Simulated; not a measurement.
# Fe₂O₃: which moments are parallel?

Hematite (Fe₂O₃) (space group R3̄c, No. 167). Collinear spins, PBEsol+U. Red arrows stand for moments up, blue ones for moments down; the arrows' direction in space is only a way to draw them. Other atoms are drawn small. Thin lines mark a cell that repeats in the calculation.

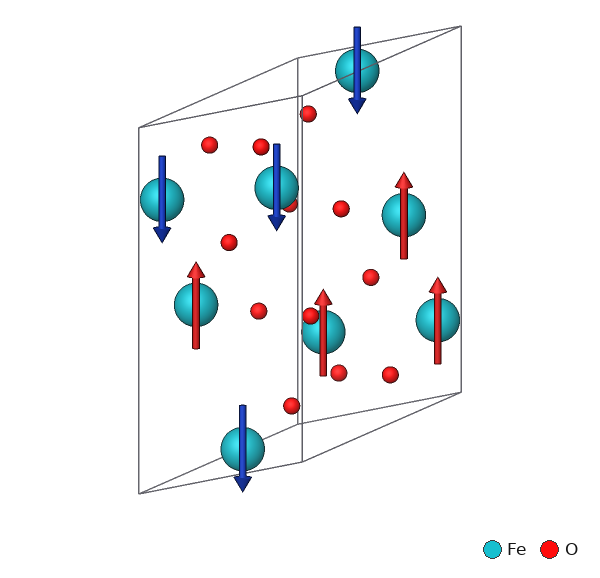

The Fe atoms carry 3.84 μB each, as the program attributes them to the atoms. Weaker moments, up to 0.35 μB on O, have no arrow. Counted once each, as many moments point up as down, so the order is antiferromagnetic. Whether this order is the lowest in energy takes runs of other orders to tell.

Cost of the run (SCF, PBEsol+U, spin-polarised, Fe2O3, 20 atoms, k-mesh 3×6×6, cutoff 420 eV): 27 s of wall time on 4 threads of Arm Neoverse V1, shared host.
